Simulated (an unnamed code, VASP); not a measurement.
**BaThO3 in two plane-wave programs**

One calculation is typed for both programs; each brings its own data sets and cutoff. How far apart do they land?

Calculated with the unnamed code; plane waves, with VASP 6.6.1 beside it; electric field gradients at LDA and electric field gradients at r2SCAN.

The database entry behind the starting cell is an old determination (1934), so it need not match the best structure at ambient conditions.

## 1. The starting structure

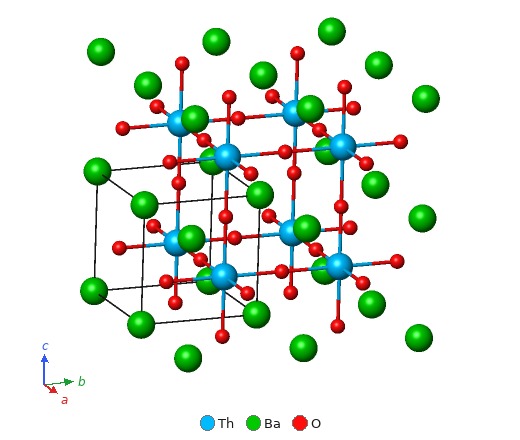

The cell as given, slightly off an axis (thorium blue, barium green, oxygen red). 2×2×2 cells are drawn. Some periodic images of atoms are drawn too.

## 2. VASP: electric field gradients, LDA

Field gradients test the density near the nuclei, where the PAW reconstruction matters most.

Lines of VASP's logs that name or quote its potential files are left out.

File INCAR:

```
SYSTEM = BaThO3
PREC = Accurate
ENCUT = 560
EDIFF = 1E-07
NELM = 100
ISMEAR = -1
SIGMA = 0.05
LREAL = .FALSE.
ALGO = Normal
GGA = CA
NBANDS = 26
LASPH = .TRUE.
LORBIT = 11
LWAVE = .FALSE.
LCHARG = .FALSE.
KPAR = 4
LEFG = .TRUE.
ICORELEVEL = 1
```

File POSCAR:

```
BaThO3
1.0
    4.4800000000      0.0000000000      0.0000000000
    0.0000000000      4.4800000000      0.0000000000
    0.0000000000      0.0000000000      4.4800000000
Th Ba O
1 1 3
Direct
    0.5000000000      0.5000000000      0.5000000000
    0.0000000000      0.0000000000      0.0000000000
    0.5000000000      0.0000000000      0.5000000000
    0.0000000000      0.5000000000      0.5000000000
    0.5000000000      0.5000000000      0.0000000000
```

File KPOINTS:

```
Automatic mesh
0
Gamma
6 6 6
0 0 0
```

PAW data sets: Th, Ba_sv_GW and O (PBE family, release 64).

Command:

```sh
$ mpirun -np 4 vasp_std
```

Numbers of over 12 decimals in the logs are rounded to 6 here.

The log of the run:

```text
[banner, memory and clock lines left out]
running    4 mpi-ranks, on    1 nodes
 distrk:  each k-point on    1 cores,    4 groups
 distr:  one band on    1 cores,    1 groups

 POSCAR found type information on POSCAR ThBaO
 POSCAR found :  3 types and       5 ions
|                                                                             |
|               ----> ADVICE to this user running VASP <----                  |
|                                                                             |
|     You enforced a specific xc type in the INCAR file but a different       |
|     [... a line on the potential file left out ...]
|     I HOPE YOU KNOW WHAT YOU ARE DOING!                                     |
|                                                                             |

 LDA part: xc-table for (Slater(with rela. corr.)+CA(PZ))
 , standard interpolation
 POSCAR, INCAR and KPOINTS ok, starting setup
 FFT: planning ... GRIDC
 FFT: planning ... GRID_SOFT
 FFT: planning ... GRID
 WAVECAR not read
 entering main loop
       N       E                     dE             d eps       ncg     rms          rms(c)
DAV:   1     0.544569852585E+03    0.54457E+03   -0.18298E+04  1040   0.162E+03
DAV:   2     0.775261324767E+02   -0.46704E+03   -0.45572E+03  1328   0.487E+02
DAV:   3    -0.469647731707E+02   -0.12449E+03   -0.12118E+03  1842   0.228E+02
DAV:   4    -0.537675403767E+02   -0.68028E+01   -0.67864E+01  1776   0.606E+01
DAV:   5    -0.540280289534E+02   -0.26049E+00   -0.26024E+00  1796   0.945E+00    0.554E+01
DAV:   6    -0.460747655064E+02    0.79533E+01   -0.51203E+01  1228   0.391E+01    0.486E+01
DAV:   7    -0.459174928398E+02    0.15727E+00   -0.72691E+00  1808   0.248E+01    0.307E+01
DAV:   8    -0.458305070041E+02    0.86986E-01   -0.17868E+00  1434   0.840E+00    0.805E+00
DAV:   9    -0.457501579905E+02    0.80349E-01   -0.67583E-01  1646   0.605E+00    0.658E-01
DAV:  10    -0.457523175644E+02   -0.21596E-02   -0.35560E-02  1576   0.121E+00    0.929E-01
DAV:  11    -0.457510439672E+02    0.12736E-02   -0.43846E-03  1680   0.564E-01    0.239E-01
DAV:  12    -0.457509731901E+02    0.70777E-04   -0.15737E-03  1656   0.228E-01    0.130E-01
DAV:  13    -0.457509624577E+02    0.10732E-04   -0.11670E-04  1652   0.880E-02    0.916E-02
DAV:  14    -0.457509627274E+02   -0.26969E-06   -0.10758E-05  1548   0.234E-02    0.323E-02
DAV:  15    -0.457509613741E+02    0.13533E-05   -0.43547E-06  1792   0.140E-02    0.995E-03
DAV:  16    -0.457509612626E+02    0.11149E-06   -0.23209E-06  1536   0.791E-03    0.401E-03
DAV:  17    -0.457509612402E+02    0.22363E-07   -0.25881E-07  1072   0.418E-03
ion   1
     0.0000000     0.0000000    -0.0000000     0.0000000     0.0000000     0.0000000
     0.0000714     0.0000000    -0.0000000     0.0000000     0.0000000     0.0000000
     0.0000984     0.0000000    -0.0000000     0.0000000     0.0000000     0.0000000
     0.0001354     0.0000000    -0.0000000     0.0000000     0.0000000     0.0000000
     0.0001865     0.0000000    -0.0000000     0.0000000     0.0000000     0.0000000

     0.0000000    -0.0000000    -0.0000000     0.0000000    -0.0000000    -0.0000000
     0.0000714    -0.0000000    -0.0000000     0.0000000    -0.0000000    -0.0000000
     0.0000984    -0.0000000    -0.0000000     0.0000000    -0.0000000    -0.0000000
     0.0001354    -0.0000000    -0.0000000     0.0000000    -0.0000000    -0.0000000
     0.0001865    -0.0000000    -0.0000000     0.0000000    -0.0000000    -0.0000000

ion   2
     0.0000000     0.0000000    -0.0000000     0.0000000    -0.0000000    -0.0000000
     0.0000600     0.0000000    -0.0000000     0.0000000    -0.0000000    -0.0000000
     0.0000826     0.0000000    -0.0000000     0.0000000    -0.0000000    -0.0000000
     0.0001137     0.0000000    -0.0000000     0.0000000    -0.0000000    -0.0000000
     0.0001566     0.0000000    -0.0000000     0.0000000    -0.0000000    -0.0000000

     0.0000000    -0.0000000    -0.0000000     0.0000000    -0.0000000    -0.0000000
     0.0000600    -0.0000000    -0.0000000     0.0000000    -0.0000000    -0.0000000
     0.0000826    -0.0000000    -0.0000000     0.0000000    -0.0000000    -0.0000000
     0.0001137    -0.0000000    -0.0000000     0.0000000    -0.0000000    -0.0000000
     0.0001566    -0.0000000    -0.0000000     0.0000000    -0.0000000    -0.0000000

ion   3
     0.0000000     0.0000000    -0.0000000    -9.6761597    -0.0000000   -16.7596002
     0.0000293     0.0000000    -0.0000000    -9.6761596    -0.0000000   -16.7596000
     0.0000403     0.0000000    -0.0000000    -9.6761595    -0.0000000   -16.7595999
     0.0000555     0.0000000    -0.0000000    -9.6761594    -0.0000000   -16.7595997
     0.0000765     0.0000000    -0.0000000    -9.6761592    -0.0000000   -16.7595994

     0.0000000     0.0000000    -0.0000000   -26.5109447    -0.0000000   -45.9183031
     0.0000293     0.0000000    -0.0000000   -26.5109383    -0.0000000   -45.9182921
     0.0000403     0.0000000    -0.0000000   -26.5109340    -0.0000000   -45.9182847
     0.0000555     0.0000000    -0.0000000   -26.5109267    -0.0000000   -45.9182721
     0.0000765     0.0000000    -0.0000000   -26.5109145    -0.0000000   -45.9182509

ion   4
     0.0000000     0.0000000    -0.0000000    -9.6761597    -0.0000000    16.7596002
     0.0000293     0.0000000    -0.0000000    -9.6761596    -0.0000000    16.7596000
     0.0000403     0.0000000    -0.0000000    -9.6761595    -0.0000000    16.7595999
     0.0000555     0.0000000    -0.0000000    -9.6761594    -0.0000000    16.7595997
     0.0000765     0.0000000    -0.0000000    -9.6761592    -0.0000000    16.7595994

     0.0000000     0.0000000    -0.0000000   -26.5109447    -0.0000000    45.9183031
     0.0000293     0.0000000    -0.0000000   -26.5109383    -0.0000000    45.9182921
     0.0000403     0.0000000    -0.0000000   -26.5109340    -0.0000000    45.9182847
     0.0000555     0.0000000    -0.0000000   -26.5109267    -0.0000000    45.9182721
     0.0000765     0.0000000    -0.0000000   -26.5109145    -0.0000000    45.9182509

ion   5
     0.0000000    -0.0000000     0.0000000    19.3523193     0.0000000    -0.0000000
     0.0000293    -0.0000000     0.0000000    19.3523192     0.0000000    -0.0000000
     0.0000403    -0.0000000     0.0000000    19.3523191     0.0000000    -0.0000000
     0.0000555    -0.0000000     0.0000000    19.3523189     0.0000000    -0.0000000
     0.0000765    -0.0000000     0.0000000    19.3523184     0.0000000    -0.0000000

     0.0000000    -0.0000000     0.0000000    53.0218894     0.0000000    -0.0000000
     0.0000293    -0.0000000     0.0000000    53.0218766     0.0000000    -0.0000000
     0.0000403    -0.0000000     0.0000000    53.0218680     0.0000000    -0.0000000
     0.0000555    -0.0000000     0.0000000    53.0218535     0.0000000    -0.0000000
     0.0000765    -0.0000000     0.0000000    53.0218290     0.0000000    -0.0000000

   1 F= -.45750961E+02 E0= -.45750961E+02  d E =-.218727E-10
```

Parts of OUTCAR (step 2):

```text
ion  position               nearest neighbor table
   1  0.500  0.500  0.500-   3 2.24   4 2.24   5 2.24   5 2.24   3 2.24   4 2.24
   2  0.000  0.000  0.000-
   3  0.500  0.000  0.500-   1 2.24   1 2.24
   4  0.000  0.500  0.500-   1 2.24   1 2.24
   5  0.500  0.500  0.000-   1 2.24   1 2.24

  LATTYP: Found a simple cubic cell.
 ALAT       =     4.4800000000

 Subroutine GETGRP returns: Found 48 space group operations
 (whereof 48 operations were pure point group operations)

The static configuration has the point symmetry O_h .

 Found     20 irreducible k-points:

   k-points           NKPTS =     20   k-points in BZ     NKDIM =     20   number of bands    NBANDS=     26

   dimension x,y,z NGX =    36 NGY =   36 NGZ =   36
   dimension x,y,z NGXF=    72 NGYF=   72 NGZF=   72

   ENCUT  =  560.0 eV  41.16 Ry    6.42 a.u.   8.64  8.64  8.64*2*pi/ulx,y,z

   NELECT =      40.0000    total number of electrons

 k-points in reciprocal lattice and weights: Automatic mesh
   0.00000000  0.00000000  0.00000000       0.005
   0.16666667  0.00000000  0.00000000       0.028
   0.33333333  0.00000000  0.00000000       0.028
   0.50000000  0.00000000  0.00000000       0.014
   0.16666667  0.16666667  0.00000000       0.056
   0.33333333  0.16666667  0.00000000       0.111
   0.50000000  0.16666667  0.00000000       0.056
   0.33333333  0.33333333  0.00000000       0.056
   0.50000000  0.33333333  0.00000000       0.056
[...]
0.50000000  0.50000000  0.33333333       0.028
   0.50000000  0.50000000  0.50000000       0.005

 the core state eigenenergies are
   1-  1s-109979.3555  2s -20377.1741  2p -17038.7700  3s  -5095.7412  3p  -4164.3243
       3d  -3332.0488  4s  -1269.7816  4p   -965.4243  4d   -650.7694  4f   -313.8725
       5s   -267.4581  5p   -174.8113  5d    -75.3151
   2-  1s -37238.4149  2s  -5875.8841  2p  -5267.0942  3s  -1231.3593  3p  -1036.2934
       3d   -753.2540  4s   -232.4239  4p   -169.5244  4d    -78.2512
   3-  1s   -499.8285
   4-  1s   -499.8285
   5-  1s   -499.8285

 E-fermi :   5.7246

 k-point     1 :       0.0000    0.0000    0.0000
  band No.  band energies     occupation
    ...
     16       2.4530      2.00000
     17       2.4530      2.00000
     18       4.6177      2.00000
     19       4.6177      2.00000
     20       4.6177      2.00000
     21       7.4660      0.00000
     22       7.4660      0.00000
     23       7.6119      0.00000
     24       7.9480      0.00000
     25       7.9480      0.00000
    ...

 k-point     2 :       0.1667    0.0000    0.0000
  band No.  band energies     occupation
    ...
     16       2.3786      2.00000
     17       2.3786      2.00000
     18       3.8748      2.00000
     19       4.5524      2.00000
     20       4.5524      2.00000
     21       7.7966      0.00000
     22       7.8131      0.00000
     23       8.0748      0.00000
     24       8.1800      0.00000
     25       8.3853      0.00000
    ...

 k-point     3 :       0.3333    0.0000    0.0000
  band No.  band energies     occupation
    ...
     16       2.2049      2.00000
     17       2.2049      2.00000
     18       2.5280      2.00000
     19       4.4436      2.00000
     20       4.4436      2.00000
     21       8.4349      0.00000
     22       8.4977      0.00000
     23       8.5404      0.00000
     24       9.3967      0.00000
     25       9.3980      0.00000
    ...

  Total        1.8201727      1.8201727      1.8201727      0.0000000     -0.0000000     -0.0000000
  in kB       32.4331513     32.4331513     32.4331513      0.0000000     -0.0000000     -0.0000000
  external PRESSURE =      32.4331513 kB  Pullay stress =       0.0000000 kB

  energy-cutoff  :      560.00
  volume of cell :       89.92
      direct lattice vectors                 reciprocal lattice vectors
     4.480000000  0.000000000  0.000000000     0.223214286  0.000000000  0.000000000
     0.000000000  4.480000000  0.000000000     0.000000000  0.223214286  0.000000000
     0.000000000  0.000000000  4.480000000     0.000000000  0.000000000  0.223214286

 POSITION                                       TOTAL-FORCE (eV/Angst)
 -----------------------------------------------------------------------------------
      2.24000      2.24000      2.24000         0.000000      0.000000      0.000000
      0.00000      0.00000      0.00000         0.000000      0.000000      0.000000
      2.24000      0.00000      2.24000         0.000000      0.000000      0.000000
      0.00000      2.24000      2.24000         0.000000      0.000000      0.000000
      2.24000      2.24000      0.00000         0.000000      0.000000      0.000000
 -----------------------------------------------------------------------------------
    total drift:                                0.000000      0.000000      0.000000

  FREE ENERGIE OF THE ION-ELECTRON SYSTEM (eV)
  ---------------------------------------------------
  free  energy   TOTEN  =       -45.7509612402 eV

  energy  without entropy=      -45.7509612402  energy(sigma->0) =      -45.75096124

 Electric field gradients after diagonalization (V/A^2)
 (convention: |V_zz| > |V_xx| > |V_yy|)
----------------------------------------------------------------------
 ion       V_xx      V_yy      V_zz     asymmetry (V_yy - V_xx)/ V_zz
----------------------------------------------------------------------
   1       0.000     0.000     0.000      -0.147
   2      -0.000     0.000     0.000       0.423
   3      30.003    30.003   -60.006       0.000
   4      30.003    30.003   -60.006       0.000
   5      30.003    30.003   -60.006       0.000
----------------------------------------------------------------------

 total charge
# of ion       s       p       d       f       tot
--------------------------------------------------
    1        2.152   5.981   1.084   0.804  10.022
    2        1.878   4.497   0.082   0.013   6.469
    3        1.559   3.440   0.000   0.000   4.998
    4        1.559   3.440   0.000   0.000   4.998
    5        1.559   3.440   0.000   0.000   4.998
--------------------------------------------------
tot          8.706  20.797   1.166   0.817  31.486

[... 3 further parts left out ...]
```

The run ends at a pressure of 3.24 GPa.

(Continued in part 2 of 2.)

[Lines on the potential files, build, host, timing and source positions are cut from VASP's logs without a mark.]

[Logs are printed without paths, hosts, clocks, repeated set-up lines and the standing remarks that a program may print on its own settings, such as how far it seeks lower states.]

[Hosts, paths, dates, database ids (printed as entryN), source tags and the programs' standing remarks are cut or masked in the printed files.]
